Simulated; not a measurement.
**SiC (F-43m): how the settings move a single-point run**

How sensitive is a single-point run of SiC (F-43m) to its settings? A reference run comes first, then two runs with altered input.

The COD entry's cell or inner coordinates are ideal or old and differ from later refinements, so a difference from it is no clean test against experiment.

Method: reference: DFT PBE, scalar-relativistic, plane waves, PAW.

1 further run of the same task is left out (set aside as unsound or not needed). Runs told in other sessions of the task aren't counted.

### 1 The system as given

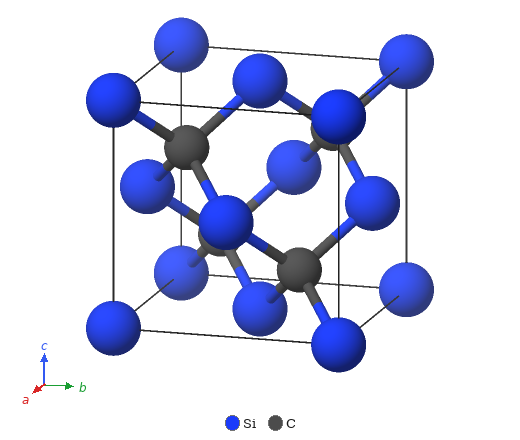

The starting structure, seen slightly off an axis (silicon blue, carbon dark grey). Atoms on the faces are drawn again on the opposite ones. The cell drawn here is the conventional one.

Structure file:

```cif
data_structure
_symmetry_space_group_name_H-M 'F-43m'
_symmetry_Int_Tables_number 216
_cell_length_a 4.3480
_cell_length_b 4.3480
_cell_length_c 4.3480
_cell_angle_alpha 90.000
_cell_angle_beta 90.000
_cell_angle_gamma 90.000
_cell_volume 82.20
loop_
_atom_site_label
_atom_site_type_symbol
_atom_site_symmetry_multiplicity
_atom_site_Wyckoff_symbol
_atom_site_fract_x
_atom_site_fract_y
_atom_site_fract_z
_atom_site_occupancy
Si1 Si 4 a 0.00000 0.00000 0.00000 1
C1 C 4 c 0.25000 0.25000 0.25000 1
```

### 2 The reference run

input.yaml

```yaml
crystal:
  lattice:
    - [0.0, 2.1739983056, 2.1739983056]
    - [2.1739983056, 0.0, 2.1739983056]
    - [2.1739983056, 2.1739983056, 0.0]
  atoms:
    - { symbol: Si, position: [0.0, 0.0, 0.0] }
    - { symbol: C, position: [0.75, 0.75, 0.75] }
basis:
  ecutwfc: 420
  ecutrho_ratio: 4
kpoints:
  mp_grid: { grid: [10, 10, 10] }
hamiltonian:
  xc: pbe
scf:
  occupations: { method: gaussian, width: 0.05 }
output:
  forces: true
  stress: true
  eigenvalues: true
```

On the command line:

```console
$ dft run input.yaml --threads 4 --pin off --max-ram 8192MiB --backend cpu --events-out ev --progress --plain --runs-dir out
```

Excerpt of the output:

```text
[...]
Basis set: ecut = 420 eV, 411 PW (Γ), exchange–correlation on 48×48×48 points (8 copies of the dense FFT grid, shifted against one another)
[...]
k-points: 47 of 1000 (time reversal used)
[...]
SCF iter   1: F=—  HF=-887.153327 eV  |F-HF|=—  |Δ(HF+E_count)|=         —  Δρ=2.20e-3  dr2=9.97e-4  ethr=1.77e-3  ⟨swp⟩=5.6  Hψ=3057  notcnv=0
preconditioner: auto → none  [insulator: Δε(μ)=1.331 eV  Ē_g=14.103 eV  σ=0.050 eV  W_gap=1.00  n_scr=0 (ndim 8)  ℏωp=23.2 eV  f_vac=0.000  D(μ)=0.00/eV (n_scr^D=0)  ε∞_Penn≈3.7]
SCF iter   2: F=—  HF=-887.153291 eV  |F-HF|=—  |Δ(HF+E_count)|=   3.59e-5  Δρ=8.19e-4  dr2=8.29e-5  ethr=1.25e-5  ⟨swp⟩=2.0  Hψ=883  notcnv=0
[...]
SCF iter   5: F=-887.153332 eV  HF=-887.153332 eV  |F-HF|=1.11e-9  |Δ(HF+E_count)|=   1.39e-7  Δρ=2.96e-6  dr2=1.10e-9  ethr=3.46e-9  ⟨swp⟩=2.1  Hψ=557  notcnv=0
SCF iter   6: F=-887.153332 eV  HF=-887.153332 eV  |F-HF|=4.00e-11  |Δ(HF+E_count)|=   1.63e-9  Δρ=3.91e-7  dr2=1.75e-11  ethr=1.37e-11  ⟨swp⟩=1.6  Hψ=1137  notcnv=0
[...]
SCF converged after 6 iterations
Free energy (F): -887.153332 eV
[...]
E sigma→0 (E₀):  -887.153332 eV
Fermi energy:    10.243210 eV
[...]
  P = ⅓ Tr σ = 4.8429 GPa (48.429 kbar)
[...]
```

It took 0.43 s on 4 threads of Arm Neoverse V1, shared host; peak memory 0.26 GiB.

### 3 Variant: ecutrho_ratio 12, dr2_threshold 1.0e-11

Edit input.yaml of step 2 so:

```diff
@@ -10,3 +10,3 @@
   ecutwfc: 420
-  ecutrho_ratio: 4
+  ecutrho_ratio: 12
 kpoints:
@@ -17,2 +17,3 @@
   occupations: { method: gaussian, width: 0.05 }
+  convergence: { dr2_threshold: 1.0e-11 }
 output:
@@ -20,2 +21 @@
   stress: true
-  eigenvalues: true
```

On the command line:

```console
$ dft run input.yaml --threads 4 --pin off --max-ram 8192MiB --backend cpu --events-out ev --progress --plain --runs-dir out
```

The program printed, cut to the lines that bear on the results:

```text
Warning: RAYON_NUM_THREADS=4 ignored (pool sized by the plan → 4); use --threads N
[...]
Pseudopotentials: kind: paw
Pseudopotential: Si, paw, valence charge 4, recommended cutoff 420 eV (normal), Si.paw
Pseudopotential: C, paw, valence charge 4, recommended cutoff 420 eV (normal), C.paw
Functional definition: PBE
[...]
Crystal: 2 atoms, lattice volume = 20.550 Å³
Basis set: ecut = 420 eV, 411 PW (Γ), exchange–correlation on 72×72×72 points (8 copies of the dense FFT grid, shifted against one another)
Bands: 8, of which v1, the nominal top of the filled ones, is band 4 counted from 1 (3 counted from 0)
Symmetry: 24 space group operations
Space group: F-43m (ITA 216), of the structure as read, at distance tolerance 2.7e-5 Å
k-points: 47 of 1000 (time reversal used)
[...]
SCF iter   1: F=—  HF=-887.153347 eV  |F-HF|=—  |Δ(HF+E_count)|=         —  Δρ=2.21e-3  dr2=9.98e-4  ethr=1.77e-3  ⟨swp⟩=5.6  Hψ=3057  notcnv=0
[...]
SCF iter   7: F=-887.153337 eV  HF=-887.153337 eV  |F-HF|=0.00e0  |Δ(HF+E_count)|=  4.41e-11  Δρ=2.84e-8  dr2=6.34e-14  ethr=1.00e-12  ⟨swp⟩=5.0  Hψ=1314  notcnv=0
[...]
SCF converged after 7 iterations
Free energy (F): -887.153337 eV
[...]
E sigma→0 (E₀):  -887.153337 eV
Fermi energy:    10.243212 eV
[...]
--- Forces (eV/Å), atoms counted from 1 ---
  atom   1  Si    -0.00000000     0.00000000    -0.00000000
  atom   2  C      0.00000000    -0.00000000     0.00000000
[...]
--- Stress (GPa, compression-positive) ---
        4.842971      -0.000000      -0.000000
        0.000000       4.842971       0.000000
       -0.000000       0.000000       4.842971
  P = ⅓ Tr σ = 4.8430 GPa (48.430 kbar)
```

Run time: 0.48 s. Hardware: 4 threads of Arm Neoverse V1, shared host; peak memory 0.3 GiB.

Changing the numerical grids and convergence setting leaves the energy as it was (0.0 meV/atom).

### 4 Changed: occupations.width 0.005

Edit input.yaml of step 2 so:

```diff
@@ -16,3 +16,3 @@
 scf:
-  occupations: { method: gaussian, width: 0.05 }
+  occupations: { method: gaussian, width: 0.005 }
 output:
@@ -20,2 +20 @@
   stress: true
-  eigenvalues: true
```

On the command line:

```console
$ dft run input.yaml --threads 4 --pin off --max-ram 8192MiB --backend cpu --events-out ev --progress --plain --runs-dir out
```

The program printed, cut to the lines that bear on the results:

```text
Warning: RAYON_NUM_THREADS=4 ignored (pool sized by the plan → 4); use --threads N
[...]
[... 4 set-up lines as earlier in the session ...]
[...]
Crystal: 2 atoms, lattice volume = 20.550 Å³
Basis set: ecut = 420 eV, 411 PW (Γ), exchange–correlation on 48×48×48 points (8 copies of the dense FFT grid, shifted against one another)
Bands: 8, of which v1, the nominal top of the filled ones, is band 4 counted from 1 (3 counted from 0)
[... 2 set-up lines as earlier in the session ...]
k-points: 47 of 1000 (time reversal used)
[...]
SCF iter   1: F=—  HF=-887.153278 eV  |F-HF|=—  |Δ(HF+E_count)|=         —  Δρ=2.19e-3  dr2=9.93e-4  ethr=1.77e-3  ⟨swp⟩=6.2  Hψ=3209  notcnv=0
[...]
SCF iter   6: F=-887.153332 eV  HF=-887.153332 eV  |F-HF|=3.98e-11  |Δ(HF+E_count)|=   1.91e-9  Δρ=3.47e-7  dr2=1.09e-11  ethr=1.01e-11  ⟨swp⟩=1.6  Hψ=1132  notcnv=0
[...]
SCF converged after 6 iterations
Free energy (F): -887.153332 eV
[...]
E sigma→0 (E₀):  -887.153332 eV
Fermi energy:    10.243211 eV
[...]
--- Forces (eV/Å), atoms counted from 1 ---
  atom   1  Si    -0.00000000     0.00000000    -0.00000000
  atom   2  C      0.00000000    -0.00000000     0.00000000
[...]
--- Stress (GPa, compression-positive) ---
        4.842884       0.000000      -0.000000
        0.000000       4.842884       0.000000
       -0.000000       0.000000       4.842884
  P = ⅓ Tr σ = 4.8429 GPa (48.429 kbar)
```

Wall time 0.42 s (4 threads of Arm Neoverse V1, shared host); peak memory 0.27 GiB.

The changed input (smearing) leaves the energy the same to the digits printed.

### 5 Side by side

| run | ending | energy change | pressure (GPa) | gap (eV) | force (eV/Å) | cycles | time |
| --- | --- | --- | --- | --- | --- | --- | --- |
| reference | converged | 0 | 4.8 | 1.35 | 0.00 | 6 | 0.43 s |
| 1: ecutrho_ratio 12, dr2_threshold 1.0e-11 | converged | 0.0 meV/atom | 4.8 | 1.35 | 0.00 | 7 | 0.48 s |
| 2: occupations.width 0.005 | converged | 0.0 meV/atom (σ→0) | 4.8 | 1.35 | 0.00 | 6 | 0.42 s |

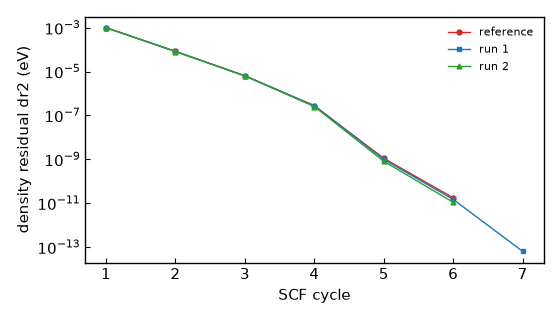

Residual by cycle in the longest SCF loop of each run; runs are numbered as in the table.

Of the converged runs whose energies compare with the reference's, none moves it noticeably.

The gaps are Kohn-Sham values of a semilocal functional, not quasiparticle or optical gaps. Such gaps usually fall short of the measured ones.
